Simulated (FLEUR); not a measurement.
**A series of single points on Ga**

System: Ga (4 atoms in the cell).
Method: Kohn-Sham DFT of a periodic cell, LDA, all-electron, no spin polarisation (FLEUR MaX-R8.1 (later development tree)).

The 5 runs differ only in the geometry, by an even scaling of the cell at fixed fractional positions. The structure derives from an entry of the Crystallography Open Database.

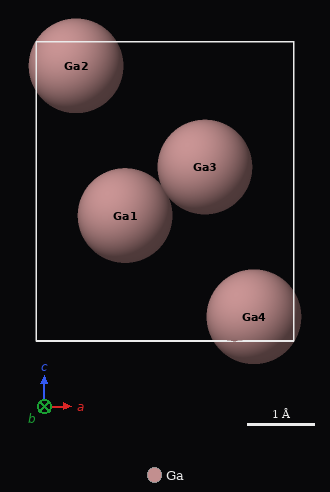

Figure 1. The structure of run 3 (spheres-only view of the cell of the calculation, along the b axis; atoms are numbered from 1 in the order of the input). An atom can appear more than once, as a periodic image.

### Input of run 3
```
<?xml version="1.0" encoding="UTF-8" standalone="no"?>
<fleurInput fleurInputVersion="0.39">
   <comment>
      Ga                                                                                                  
   </comment>
   <calculationSetup>
      <cutoffs Kmax="4.64" Gmax="14.4" GmaxXC="14.4" numbands="0"/>
      <scfLoop itmax="60" minDistance="0.00001" maxIterBroyd="15" imix="Anderson" alpha="0.05" precondParam="0.0" spinf="2.0" sdNocoIR="T"/>
      <coreElectrons ctail="T" frcor="F" kcrel="0" coretail_lmax="0"/>
      <xcFunctional name="vwn" relativisticCorrections="F"/>
      <magnetism jspins="1"/>
      <soc l_soc="F" theta="0.0" phi="0.0" spav="F"/>
      <expertModes spex="0" secvar="F"/>
      <geometryOptimization l_f="F" forcealpha="1.0" forcemix="BFGS" epsdisp="0.00001" epsforce="0.00001"/>
      <ldaU l_linMix="F" mixParam="0.05" spinf="1.0"/>
   </calculationSetup>
   <cell>
      <bzIntegration valenceElectrons="84.0" mode="hist" fermiSmearingEnergy="0.00183747">
         <kPointListSelection listName="default-1"/>
         <!-- k-points included here -->
         <xi:include xmlns:xi="http://www.w3.org/2001/XInclude" href="kpts.xml"> </xi:include>
      </bzIntegration>
      <!-- symmetry operations included here -->
      <xi:include xmlns:xi="http://www.w3.org/2001/XInclude" href="sym.xml"> </xi:include>
      <bulkLattice scale="1.0000000000">
         <bravaisMatrix>
            <row-1>    4.2736156307828992    -7.2385959202802992     0.0000000000000000</row-1>
            <row-2>    4.2736156307828992     7.2385959202802992     0.0000000000000000</row-2>
            <row-3>    0.0000000000000000     0.0000000000000000     8.5491209876903991</row-3>
         </bravaisMatrix>
      </bulkLattice>
   </cell>
   <atomSpecies>
      <species name="Gallium (Ga)" element="Ga" atomicNumber="31">
         <mtSphere radius="2.11" gridPoints="717" logIncrement="0.017"/>
         <atomicCutoffs lmax="9" lnonsphr="9"/>
         <electronConfig flipSpins="F">
            <coreConfig>(1s1/2) (2s1/2) (2p1/2) (2p3/2)</coreConfig>
            <valenceConfig>(3s1/2) (3p1/2) (3p3/2) (4s1/2) (3d3/2) (3d5/2) (4p1/2) (4p3/2)</valenceConfig>
            <stateOccupation state="(4p1/2)" spinUp="0.166667" spinDown="0.166667"/>
            <stateOccupation state="(4p3/2)" spinUp="0.333333" spinDown="0.333333"/>
         </electronConfig>
         <energyParameters s="4" p="4" d="3" f="4"/>
         <lo type="SCLO" l="0" n="3" eDeriv="0"/>
         <lo type="SCLO" l="1" n="3" eDeriv="0"/>
         <lo type="SCLO" l="1" n="3" eDeriv="1"/>
         <lo type="HELO" l="2" n="4" eDeriv="0"/>
         <lo type="HELO" l="2" n="4" eDeriv="1"/>
         <lo type="SCLO" l="3" n="4" eDeriv="2"/>
      </species>
   </atomSpecies>
   <atomGroups>
      <atomGroup species="Gallium (Ga)">
         <relPos label="                   1">.3451000000 -.3451000000 .4190000000</relPos>
         <relPos label="                   2">.1549000000 -.1549000000 -.0810000000</relPos>
         <relPos label="                   3">-.3451000000 .3451000000 -.4190000000</relPos>
         <relPos label="                   4">-.1549000000 .1549000000 .0810000000</relPos>
         <force calculate="T" relaxXYZ="TTT"/>
      </atomGroup>
   </atomGroups>
   <output dos="F" band="F" slice="F">
      <checks vchk="F" cdinf="F"/>
      <bandDOS minEnergy="-.5*Htr" maxEnergy="0.5*Htr" sigma="0.015" storeEVData="T"/>
      <vacuumDOS vacdos="F" integ="F" star="F" nstars="0" locx1="0.0" locy1="0.0" locx2="0.0" locy2="0.0" nstm="0" tworkf="0.0"/>
      <unfoldingBand unfoldBand="F" supercellX="1" supercellY="1" supercellZ="1"/>
      <plotting iplot="0" polar="F">
         <plot TwoD="T" vec1="  1.0  0.0  0.0" vec2="  0.0  1.0  0.0" vec3="  0.0  0.0  1.0" zero="  0.0  0.0  0.0" file="plot"/>
      </plotting>
      <chargeDensitySlicing numkpt="0" minEigenval="0.0" maxEigenval="0.0" nnne="0" pallst="F"/>
      <specialOutput eonly="F"/>
      <moessbauerParams electricFieldGradient="T" isomerShift="T" coreHyperfine="T" valenceHyperfine="T"/>
      <magneticCircularDichroism mcd="F" energyLo="-10.0" energyUp="0.0"/>
   </output>
  <!-- We include the file relax.xml here to enable relaxations (see documentation) -->
  <xi:include xmlns:xi="http://www.w3.org/2001/XInclude" href="relax.xml"> <xi:fallback/> </xi:include>
</fleurInput>
```

Command:
```bash
inpgen -f crystal.txt -profile fastHighL; fleur_MPI
```

Run 4 has the same physical settings and fractional positions; its lattice vectors (Å) are:
```
   2.291260   -3.880907    0.000000
   2.291260    3.880907    0.000000
   0.000000    0.000000    4.583533
```

### Results, with one run withheld

| run | volume per atom (Å³) | free energy per atom, from the lowest run given (meV) |
| --- | --- | --- |
| 1 | 18.419 | 0.00 |
| 2 | 18.811 | 2.35 |
| 3 | 19.595 | 15.57 |
| 4 | 20.379 | ? |
| 5 | 20.771 | 51.46 |

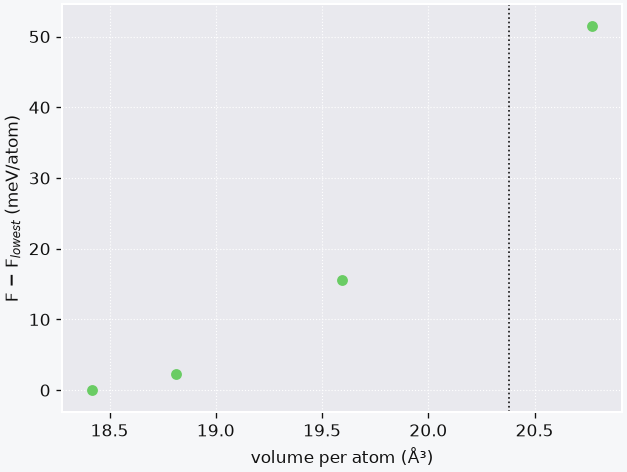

Figure 2. Free energy per atom of the runs given; the dotted line marks run 4.

Fit the runs given and predict run 4.

A quadratic polynomial in V^(−2/3) (the Birch–Murnaghan form), fitted to the 4 runs given, misses them by at most 0.10 meV per atom. With x = V^(−2/3) − 0.13867 Å⁻², it reads F = 10.665 − 4055.7 x + 3.78e+05 x² (meV per atom). At run 4 it gives 37.60 meV per atom, and the run itself gives 37.77. The fit has no minimum inside this range.

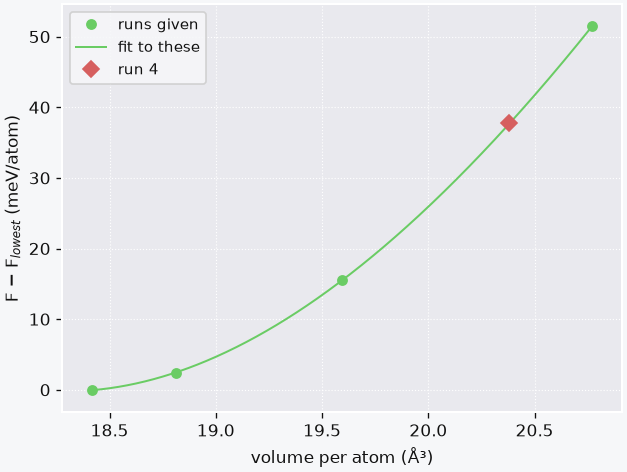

Figure 3. The fit and the withheld run.

### Output (run 4)
```
Welcome to FLEUR        (www.flapw.de)
      MaX-Release 8.1          (www.max-centre.eu)

 ========== k-point set info ==========
 Selected k-point list: default-1
 k-point list type: mesh
 7 x 7 x 6
 Number of k points: 64

 ------------Calculation Setup---------------------------
 Number of MPI-tasks      :            1
 Number of PE/node        :            1
 Number of OMP-threads    :            1
 Most efficient MPI parallelization for:
           1           2           4           8          16          32          64
 Additional eigenvalue parallelization possible
 Number of basis functions:         1108
 Approximate size of matrices (H+S) per k-point:         0.018 GB
 --------------------------------------------------------

 Iteration:     1   Distance:       5.54558198 me/bohr^3

 Iteration:     2   Distance:       4.96371525 me/bohr^3

 Iteration:     3   Distance:       2.59214032 me/bohr^3

 Iteration:     4   Distance:       0.38419566 me/bohr^3

 Iteration:     5   Distance:       0.35722528 me/bohr^3

 Iteration:     6   Distance:       0.05852414 me/bohr^3

 Iteration:     7   Distance:       0.03620195 me/bohr^3

 Iteration:     8   Distance:       0.01490491 me/bohr^3

 Iteration:     9   Distance:       0.00497919 me/bohr^3

 Iteration:    10   Distance:       0.00251373 me/bohr^3

 Iteration:    11   Distance:       0.00045262 me/bohr^3

 Iteration:    12   Distance:       0.00005515 me/bohr^3

 Iteration:    13   Distance:       0.00002414 me/bohr^3

 Iteration:    14   Distance:       0.00000418 me/bohr^3

 ********************************************************************
 Run finished successfully
 Stop message:
   all done
 ********************************************************************
```

Cost: 5 timed runs behind this (LDA equation of state; inputs of 4 atoms) took 6.4 to 8.1 min of wall time each (median 7.1 min), on one thread of Intel Xeon at 2.7 GHz. The hosts were shared with other jobs.
